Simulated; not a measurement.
# CdS, CdSe and CdTe side by side

CdS, CdSe and CdTe in one structure type (P6₃mc), each from an LDA calculation by the program. They differ in one element alone, S, Se and Te, which stand in one column of the periodic table. Each panel has its zero at its own valence-band top.

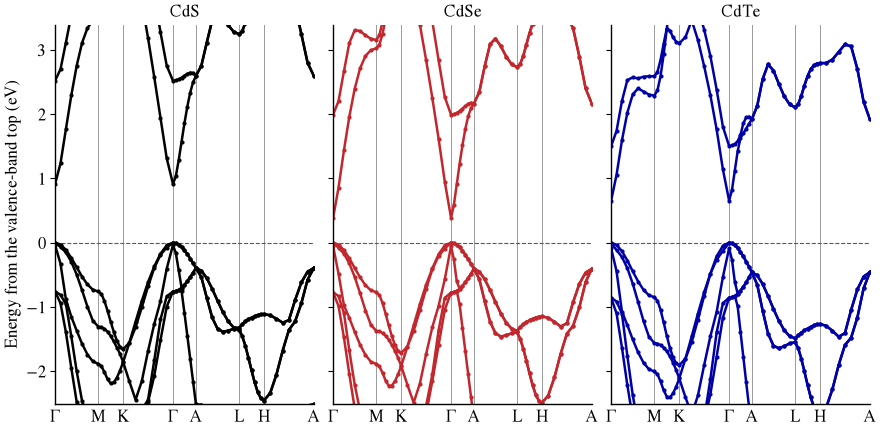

```
compound  a (Å)  gap on the path (eV)    kind  valence top  conduction bottom
     CdS   4.15                  0.92  direct            Γ                  Γ
    CdSe   4.30                  0.39  direct            Γ                  Γ
    CdTe   4.52                  0.65  direct            Γ                  Γ
```

The gap doesn't follow the column: CdS has 0.92 eV, CdSe has 0.39 eV and CdTe has 0.65 eV. All three gaps are direct on this path. Spin–orbit coupling is left out, which matters most for the heaviest of them.

Wall times of the underlying runs (LDA, 4 atoms, cutoff 420 eV), on shared hosts:

| run | formula | k-mesh | dense mesh | hardware | wall time |
| --- | --- | --- | --- | --- | --- |
| SCF | CdS | 9×9×4 | – | 2 threads of Intel Xeon Platinum 8488C (Sapphire Rapids) | 3.7 s |
| SCF, dense-mesh levels and bands, from a saved state | CdS | 9×9×4 | 18×18×10 | 2 threads of Intel Xeon Platinum 8488C (Sapphire Rapids) | 22 s |
| SCF | CdSe | 9×9×6 | – | 4 threads of Arm Neoverse V2 | 6.5 s |
| SCF, dense-mesh levels and bands, from a saved state | CdSe | 9×9×6 | 18×18×8 | 4 threads of Arm Neoverse V2 | 24 s |
| cell relaxation | CdTe | 9×9×6 | – | 2 threads of Arm Neoverse N1 | 78 s |
| SCF, dense-mesh levels and bands, from a saved state | CdTe | 9×9×6 | 18×18×8 | 2 threads of Arm Neoverse N1 | 2.1 min |
